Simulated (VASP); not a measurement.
**NiTe2 with PBEsol + U: from relaxation to properties**

Aim: relax NiTe2 with PBEsol + U, compute its properties on that cell and hold them against experiment. The steps: magnetic order: ferromagnetic, magnetic order: antiferromagnetic, q = (0, 0, 1/2), magnetic order: antiferromagnetic, q = (1/2, 1/2, 1/2), magnetic order: antiferromagnetic, q = (1/2, 1/2, 0), the orders side by side, full relaxation (PBEsol + U), second relaxation, density, ELF and potential (PBEsol + U), bands along the symmetry lines (PBEsol + U), total and projected DOS (PBEsol + U), zone-centre phonons (PBEsol + U) and bands along the symmetry lines (PBEsol + U + SOC). The start is a cell from a database of measured crystal structures.

Program: VASP 6.6.1. Level of theory: PBEsol, DFT+U (Ni d 5 eV), spin-polarised from a ferromagnetic start (one magnetic atom a cell); plane waves and PAW (Ni, Te), in the first sound run; inputs show where later runs differ. Results are calculated unless marked as measured.

**What experiment says.**

“Topological Type-II Dirac Fermions Approaching the Fermi Level in a Transition Metal Dichalcogenide NiTe2” (2018, arxiv:1808.07610) reports for NiTe2, CdI2-type trigonal (1T), by powder XRD, Rietveld (crystals grown from Te solution, 300 K): lattice constant a (a from Rietveld refinement) 3.855 ± 0.0009 Å; Raman mode (Eg (tentative assignment)) about 76 cm⁻¹ [tentative assignment: paper says the peak is probably the Eg mode].

The database entry behind the starting cell is an old determination (1938), so it need not match the best structure at ambient conditions.

### 1. The starting structure

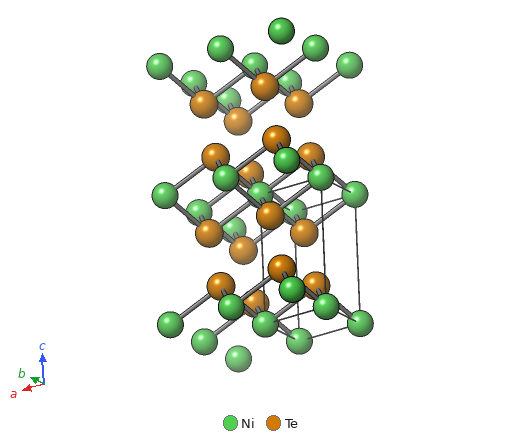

The starting structure, seen from a free direction (nickel green, tellurium orange). 2×2×2 cells are drawn. Bonds to atoms that aren't drawn are left out. Some periodic images of atoms are drawn too.

Structure file:

```cif
data_structure
_symmetry_space_group_name_H-M 'P 1'
_symmetry_Int_Tables_number 1
_cell_length_a 3.8690
_cell_length_b 3.8690
_cell_length_c 5.3080
_cell_angle_alpha 90.000
_cell_angle_beta 90.000
_cell_angle_gamma 120.000
_cell_volume 68.81
loop_
_atom_site_label
_atom_site_type_symbol
_atom_site_fract_x
_atom_site_fract_y
_atom_site_fract_z
_atom_site_occupancy
Ni1 Ni 0.00000 0.00000 0.00000 1
Te2 Te 0.33333 0.66667 0.25000 1
Te3 Te 0.66667 0.33333 0.75000 1
```

### 2. Magnetic order: ferromagnetic

The properties of a magnet depend on its order, so a few collinear patterns are compared first on the cell as listed, beginning with all moments parallel. PBEsol restores the gradient expansion of exchange and is tuned for the cells of solids. A Hubbard U penalises fractional filling of the localised shell, which semilocal functionals favour.

The input, INCAR:

```
SYSTEM = NiTe2
PREC = Accurate
ENCUT = 400
EDIFF = 1E-06
NELM = 100
ISMEAR = 0
SIGMA = 0.05
LREAL = .FALSE.
ALGO = Normal
GGA = PS
NBANDS = 19
ISPIN = 2
MAGMOM = 1 0 0
LDAU = .TRUE.
LDAUTYPE = 2
LDAUL = 2 -1
LDAUU = 5 0
LDAUJ = 0 0
LDAUPRINT = 1
LASPH = .TRUE.
LMAXMIX = 4
LORBIT = 11
LWAVE = .FALSE.
LCHARG = .FALSE.
KPAR = 8
ISIF = 2
```

The input, POSCAR:

```
NiTe2
1.0
    3.8690000000      0.0000000000      0.0000000000
   -1.9345000000      3.3506522872      0.0000000000
    0.0000000000      0.0000000000      5.3080000000
Ni Te
1 2
Direct
    0.0000000000      0.0000000000      0.0000000000
    0.3333333333      0.6666666667      0.2500000000
    0.6666666667      0.3333333333      0.7500000000
```

The input, KPOINTS:

```
Automatic mesh
0
Gamma
7 7 4
0 0 0
```

PAW data sets: Ni and Te (PBE family, release 64).

Started as:

```sh
$ mpirun -np 8 vasp_std
```

The log of the run:

```text
[banner, memory and clock lines left out]
running    8 mpi-ranks, on    1 nodes
 distrk:  each k-point on    1 cores,    8 groups
 distr:  one band on    1 cores,    1 groups

 POSCAR found type information on POSCAR NiTe
 POSCAR found :  2 types and       3 ions
|                                                                             |
|           W    W    AA    RRRRR   N    N  II  N    N   GGGG   !!!           |
|           W    W   A  A   R    R  NN   N  II  NN   N  G    G  !!!           |
|           W    W  A    A  R    R  N N  N  II  N N  N  G       !!!           |
|           W WW W  AAAAAA  RRRRR   N  N N  II  N  N N  G  GGG   !            |
|           WW  WW  A    A  R   R   N   NN  II  N   NN  G    G                |
|           W    W  A    A  R    R  N    N  II  N    N   GGGG   !!!           |
|                                                                             |
|     For optimal performance we recommend to set                             |
|       NCORE = 2 up to number-of-cores-per-socket                            |
|     NCORE specifies how many cores store one orbital (NPAR=cpu/NCORE).      |
|     This setting can greatly improve the performance of VASP for DFT.       |
|     The default, NCORE=1 might be grossly inefficient on modern             |
|     multi-core architectures or massively parallel machines. Do your        |
|     Unfortunately you need to use the default for GW and RPA                |
|     calculations (for HF NCORE is supported but not extensively tested      |
|     yet).                                                                   |
|                                                                             |

|                                                                             |
|               ----> ADVICE to this user running VASP <----                  |
|                                                                             |
|     You enforced a specific xc type in the INCAR file but a different       |
|     [... a line on the potential file left out ...]
|     I HOPE YOU KNOW WHAT YOU ARE DOING!                                     |
|                                                                             |

 LDA part: xc-table for (Slater+PW92), standard interpolation
 POSCAR, INCAR and KPOINTS ok, starting setup
 FFT: planning ... GRIDC
 FFT: planning ... GRID_SOFT
 FFT: planning ... GRID
 WAVECAR not read
 entering main loop
       N       E                     dE             d eps       ncg     rms          rms(c)
DAV:   1     0.102010716413E+03    0.10201E+03   -0.74726E+03  2144   0.846E+02
DAV:   2    -0.421984014151E+01   -0.10623E+03   -0.10192E+03  2277   0.198E+02
DAV:   3    -0.109532246974E+02   -0.67334E+01   -0.66483E+01  2573   0.591E+01
DAV:   4    -0.110861468352E+02   -0.13292E+00   -0.13283E+00  2656   0.798E+00
DAV:   5    -0.110891443208E+02   -0.29975E-02   -0.29974E-02  2493   0.121E+00    0.115E+01
DAV:   6    -0.115980929834E+02   -0.50895E+00   -0.52094E+00  2364   0.423E+01    0.950E+00
DAV:   7    -0.110119856121E+02    0.58611E+00   -0.29658E+00  2597   0.390E+01    0.496E+00
DAV:   8    -0.109854860945E+02    0.26500E-01   -0.38756E-01  2450   0.915E+00    0.155E+00
DAV:   9    -0.109982304378E+02   -0.12744E-01   -0.33143E-02  2862   0.181E+00    0.887E-01
DAV:  10    -0.110011321851E+02   -0.29017E-02   -0.13721E-02  3130   0.149E+00    0.366E-01
DAV:  11    -0.110019518767E+02   -0.81969E-03   -0.67669E-03  3281   0.837E-01    0.119E-01
DAV:  12    -0.110021160545E+02   -0.16418E-03   -0.62078E-04  2939   0.211E-01    0.104E-01
DAV:  13    -0.110021437207E+02   -0.27666E-04   -0.62185E-05  3226   0.934E-02    0.565E-02
DAV:  14    -0.110022080634E+02   -0.64343E-04   -0.32755E-04  3512   0.225E-01    0.275E-02
DAV:  15    -0.110022292208E+02   -0.21157E-04   -0.17679E-04  3441   0.152E-01    0.114E-02
DAV:  16    -0.110022325266E+02   -0.33058E-05   -0.11258E-05  2614   0.249E-02    0.471E-03
DAV:  17    -0.110022329943E+02   -0.46767E-06   -0.13357E-06  1166   0.130E-02
   1 F= -.11002233E+02 E0= -.11001771E+02  d E =-.924346E-03  mag=     0.0001
```

Elapsed: 29 s, on 8 MPI ranks of Intel Xeon Platinum 8175M at 2.50GHz (Skylake/Cascade Lake), shared host; peak memory 1.8 GiB.

Lines that name or quote the potential files are left out of all logs, and their timing lines are given in words.

OUTCAR, selected parts (step 2):

```text
ion  position               nearest neighbor table
   1  0.000  0.000  0.000-   2 2.60   3 2.60   2 2.60   3 2.60   3 2.60   2 2.60
   2  0.333  0.667  0.250-   1 2.60   1 2.60   1 2.60   3 3.47   3 3.47   3 3.47   3 3.47   3 3.47
                             3 3.47
   3  0.667  0.333  0.750-   1 2.60   1 2.60   1 2.60   2 3.47   2 3.47   2 3.47   2 3.47   2 3.47
                             2 3.47

  LATTYP: Found a hexagonal cell.
 ALAT       =     3.8690000000
 C/A-ratio  =     1.3719307315

 Subroutine GETGRP returns: Found 12 space group operations
 (whereof 12 operations were pure point group operations)

The static configuration has the point symmetry D_3d.

 Found     28 irreducible k-points:

   k-points           NKPTS =     28   k-points in BZ     NKDIM =     28   number of bands    NBANDS=     19

   dimension x,y,z NGX =    28 NGY =   28 NGZ =   36
   dimension x,y,z NGXF=    56 NGYF=   56 NGZF=   72

   ENCUT  =  400.0 eV  29.40 Ry    5.42 a.u.   6.31  6.31  8.66*2*pi/ulx,y,z

   NELECT =      22.0000    total number of electrons

 k-points in reciprocal lattice and weights: Automatic mesh
   0.00000000  0.00000000  0.00000000       0.005
   0.14285714  0.00000000  0.00000000       0.031
   0.28571429  0.00000000  0.00000000       0.031
   0.42857143  0.00000000  0.00000000       0.031
   0.14285714  0.14285714  0.00000000       0.031
   0.28571429  0.14285714  0.00000000       0.061
   0.42857143  0.14285714  0.00000000       0.031
   0.28571429  0.28571429  0.00000000       0.031
   0.00000000  0.00000000  0.25000000       0.010
[...]
0.42857143  0.14285714  0.50000000       0.031
   0.28571429  0.28571429  0.50000000       0.031

atom =   1  type =  1  l = 2

 onsite density matrix

spin component  1

  0.8741  0.0000 -0.0000  0.0803  0.0000
  0.0000  0.8242 -0.0000  0.0000  0.0803
 -0.0000 -0.0000  0.9301 -0.0000 -0.0000
  0.0803  0.0000 -0.0000  0.8242 -0.0000
  0.0000  0.0803 -0.0000 -0.0000  0.8741

spin component  2

  0.8740  0.0000 -0.0000  0.0804  0.0000
  0.0000  0.8240 -0.0000  0.0000  0.0804
 -0.0000 -0.0000  0.9301 -0.0000 -0.0000
  0.0804  0.0000 -0.0000  0.8240 -0.0000
  0.0000  0.0804 -0.0000 -0.0000  0.8740

 occupancies and eigenvectors

  o =  0.7648  v =  0.0000  0.0000  0.0000  0.0000  0.0000 -0.0000 -0.8052  0.0000  0.0000  0.5930      0.0000  0.0000  0.0000  0.0000  0.0000  0.0000  0.0000  0.0000  0.0000  0.0000
  o =  0.7648  v =  0.0000  0.0000  0.0000  0.0000  0.0000  0.5930 -0.0000  0.0000 -0.8052  0.0000      0.0000  0.0000  0.0000  0.0000  0.0000  0.0000  0.0000  0.0000  0.0000  0.0000
  o =  0.7651  v =  0.0000  0.8052 -0.0000  0.0000 -0.5930  0.0000  0.0000  0.0000  0.0000  0.0000      0.0000  0.0000  0.0000  0.0000  0.0000  0.0000  0.0000  0.0000  0.0000  0.0000
  o =  0.7651  v = -0.5930  0.0000 -0.0000  0.8052  0.0000  0.0000  0.0000  0.0000  0.0000  0.0000      0.0000  0.0000  0.0000  0.0000  0.0000  0.0000  0.0000  0.0000  0.0000  0.0000
  o =  0.9301  v =  0.0000 -0.0000 -1.0000 -0.0000 -0.0000  0.0000  0.0000  0.0000  0.0000  0.0000      0.0000  0.0000  0.0000  0.0000  0.0000  0.0000  0.0000  0.0000  0.0000  0.0000
  o =  0.9301  v =  0.0000  0.0000  0.0000  0.0000  0.0000 -0.0000 -0.0000 -1.0000 -0.0000 -0.0000      0.0000  0.0000  0.0000  0.0000  0.0000  0.0000  0.0000  0.0000  0.0000  0.0000
  o =  0.9332  v =  0.0000 -0.5930  0.0000  0.0000 -0.8052  0.0000  0.0000  0.0000  0.0000  0.0000      0.0000  0.0000  0.0000  0.0000  0.0000  0.0000  0.0000  0.0000  0.0000  0.0000
  o =  0.9332  v = -0.8052  0.0000  0.0000 -0.5930 -0.0000  0.0000  0.0000  0.0000  0.0000  0.0000      0.0000  0.0000  0.0000  0.0000  0.0000  0.0000  0.0000  0.0000  0.0000  0.0000
  o =  0.9332  v =  0.0000  0.0000  0.0000  0.0000  0.0000  0.0000 -0.5930  0.0000  0.0000 -0.8052      0.0000  0.0000  0.0000  0.0000  0.0000  0.0000  0.0000  0.0000  0.0000  0.0000
  o =  0.9332  v =  0.0000  0.0000  0.0000  0.0000  0.0000  0.8052  0.0000 -0.0000  0.5930  0.0000      0.0000  0.0000  0.0000  0.0000  0.0000  0.0000  0.0000  0.0000  0.0000  0.0000

 average (electrostatic) potential at core
       1 -82.3797       2 -86.9480       3 -86.9480

 E-fermi :   7.6790

 spin component 1
 k-point     1 :       0.0000    0.0000    0.0000
  band No.  band energies     occupation
    ...
      4       3.9033      1.00000
      5       3.9033      1.00000
      6       4.8990      1.00000
      7       4.8990      1.00000
      8       5.2995      1.00000
      9       8.1445      0.00000
     10       8.1445      0.00000
     11       8.5876      0.00000
     12       8.5876      0.00000
     13      10.0494      0.00000
    ...

 k-point     2 :       0.1429    0.0000    0.0000
  band No.  band energies     occupation
    ...
      6       4.8295      1.00000
      7       4.8537      1.00000
      8       5.2328      1.00000
      9       6.4615      1.00000
     10       7.1836      1.00000
     11       8.1009      0.00000
     12       9.2740      0.00000
     13       9.7667      0.00000
     14      12.3546      0.00000
     15      13.4898      0.00000
    ...

 k-point     3 :       0.2857    0.0000    0.0000
  band No.  band energies     occupation
    ...
      7       4.6807      1.00000
      8       4.9695      1.00000
      9       5.3944      1.00000
     10       6.1206      1.00000
     11       6.7967      1.00000
     12       8.8093      0.00000
     13       9.6235      0.00000
     14      11.5291      0.00000
     15      14.1698      0.00000
     16      14.3066      0.00000
    ...

 k-point     4 :       0.4286    0.0000    0.0000
  band No.  band energies     occupation
    ...
      7       4.6736      1.00000
      8       4.7027      1.00000
      9       5.0961      1.00000
     10       5.2823      1.00000
     11       5.7798      1.00000
     12       7.7726      0.00403
     13       9.6875      0.00000
     14      11.0172      0.00000
     15      13.6387      0.00000
     16      13.6957      0.00000
    ...

 k-point     5 :       0.1429    0.1429    0.0000
  band No.  band energies     occupation
    ...
      6       4.4586      1.00000
      7       4.8636      1.00000
      8       5.0209      1.00000
      9       5.5778      1.00000
     10       5.8082      1.00000
     11       8.2791      0.00000
     12       8.4428      0.00000
     13       9.3391      0.00000
     14      12.6663      0.00000
     15      13.2034      0.00000
    ...

 k-point     6 :       0.2857    0.1429    0.0000
  band No.  band energies     occupation
    ...
      7       4.7740      1.00000
      8       4.9683      1.00000
      9       5.1258      1.00000
     10       5.2357      1.00000
     11       6.8792      1.00000
     12       8.0006      0.00000
     13       8.7682      0.00000
     14      11.8990      0.00000
     15      12.6973      0.00000
     16      14.8699      0.00000
    ...

  Total       -2.5250707     -2.5250707     -2.2293323      0.0000000      0.0000000     -0.0000000
  in kB      -58.7929313    -58.7929313    -51.9070537      0.0000000      0.0000000     -0.0000000
  external PRESSURE =     -56.4976387 kB  Pullay stress =       0.0000000 kB

  energy-cutoff  :      400.00
  volume of cell :       68.81
      direct lattice vectors                 reciprocal lattice vectors
     3.869000000  0.000000000  0.000000000     0.258464720  0.149224675  0.000000000
    -1.934500000  3.350652287  0.000000000     0.000000000  0.298449351  0.000000000
     0.000000000  0.000000000  5.308000000     0.000000000  0.000000000  0.188394876

 POSITION                                       TOTAL-FORCE (eV/Angst)
 -----------------------------------------------------------------------------------
      0.00000      0.00000      0.00000         0.000000      0.000000      0.000000
     -0.00000      2.23377      1.32700         0.000000     -0.000000     -0.434720
      1.93450      1.11688      3.98100        -0.000000      0.000000      0.434720
 -----------------------------------------------------------------------------------
    total drift:                               -0.000000     -0.000000     -0.000000

  FREE ENERGIE OF THE ION-ELECTRON SYSTEM (eV)
  ---------------------------------------------------
  free  energy   TOTEN  =       -11.0022329943 eV

  energy  without entropy=      -11.0013086484  energy(sigma->0) =      -11.00177082

 total charge
# of ion       s       p       d       tot
------------------------------------------
    1        0.410   0.457   8.621   9.487
    2        1.405   1.837   0.055   3.297
    3        1.405   1.837   0.055   3.297
--------------------------------------------------
tot          3.220   4.130   8.732  16.082

 magnetization (x)
# of ion       s       p       d       tot
------------------------------------------
    1        0.000  -0.000   0.001   0.001
    2       -0.000  -0.000  -0.000  -0.000
    3       -0.000  -0.000  -0.000  -0.000
--------------------------------------------------
tot         -0.000  -0.000   0.001   0.000

[... 6 further parts left out ...]
```

The k-mesh is coarse for a metal. A U on the itinerant d states of such a compound is hard to justify; it moves the bands at the Fermi level. The PAW data sets were made with PBE, which is usual practice but a small mismatch for other functionals. At this level the cell is under a tension of 5.6 GPa, so at these settings it is away from equilibrium.

This step gave:

- SCF cycles: 17
- electrons: 22
- bands: 19
- irreducible k-points: 28
- symmetry operations: 12
- free energy (TOTEN): -11.00 eV
- energy at zero smearing: -11.00 eV
- Fermi energy: 7.679 eV
- pressure: -5.650 GPa
- metallic: yes

Spin moment in the PAW sphere by atom:

```
atom  spin moment in the PAW sphere (μB)
 Ni1                              0.0010
 Te2                              0.0000
 Te3                              0.0000
```

Force by atom:

```csv
atom,x (eV/Å),y (eV/Å),z (eV/Å),size
Ni1,0.000,0.000,0.000,0.000
Te2,0.000,0.000,-0.435,0.435
Te3,0.000,0.000,0.435,0.435
```

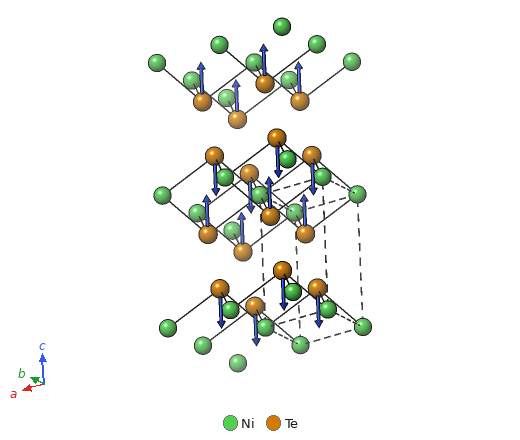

Force as arrows, the longest 0.435 eV/Å. Bonds to atoms that aren't drawn are left out. 2×2×2 cells are drawn. Some periodic images of atoms are drawn too.

The moments fall under 0.1 μB, and the mesh shows no gap.

[end of part 1 of 9]

[Lines on the potential files, build, host, timing and source positions are cut from VASP's logs without a mark.]

[Logs are printed without paths, hosts, clocks, repeated set-up lines and the standing remarks that a program may print on its own settings, such as how far it seeks lower states.]

[Hosts, paths, dates, database ids (printed as entryN), source tags and the programs' standing remarks are cut or masked in the printed files.]

[A measured line is paired with the nearest computed mode of its activity, which favours agreement.]

[In band tables of VASP the shares of atoms and orbitals are scaled to a sum of 1 inside the atoms' spheres.]
